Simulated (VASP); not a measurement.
# Magnetic order in a calculation of Cr₄InCuSe₈

Cr₄InCuSe₈, cubic, space group F4̄3m (No. 216). Collinear spins, PBE+U in VASP. Red arrows stand for moments up, blue ones for moments down; the arrows' direction in space is only a way to draw them. Other atoms are drawn small. Thin lines mark a cell that repeats in the calculation.

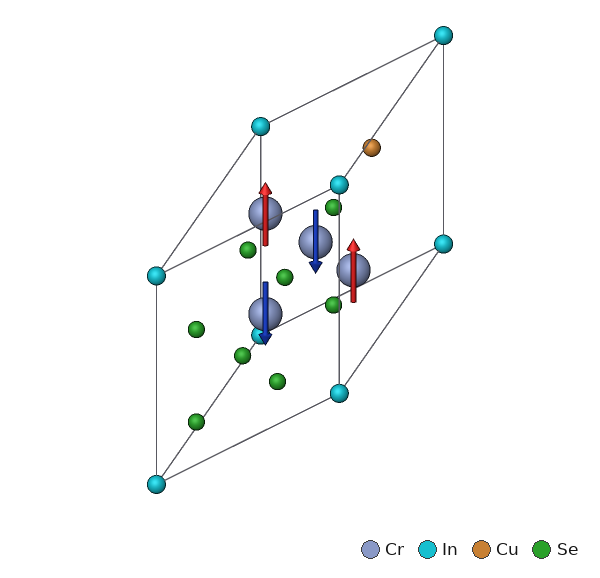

The Cr atoms carry 3.19 μB each, as VASP attributes them to the atoms. Counted once each, as many moments point up as down, so the order is antiferromagnetic. Seen from any one Cr atom, of the 3 Cr at 3.62 Å, 1 is parallel and 2 antiparallel; of the 3 Cr at 3.90 Å, 1 is parallel and 2 antiparallel; of the 12 Cr at 6.52 Å, 4 are parallel and 8 antiparallel. Whether this order is the lowest in energy takes runs of other orders to tell.

Run time: 91 s on 4 MPI ranks of Intel Xeon 6975P-C (Granite Rapids), shared host (VASP, SCF, PBE+U, spin-polarised, Cr4InCuSe8, 14 atoms, k-mesh 4×4×4, cutoff 360 eV).
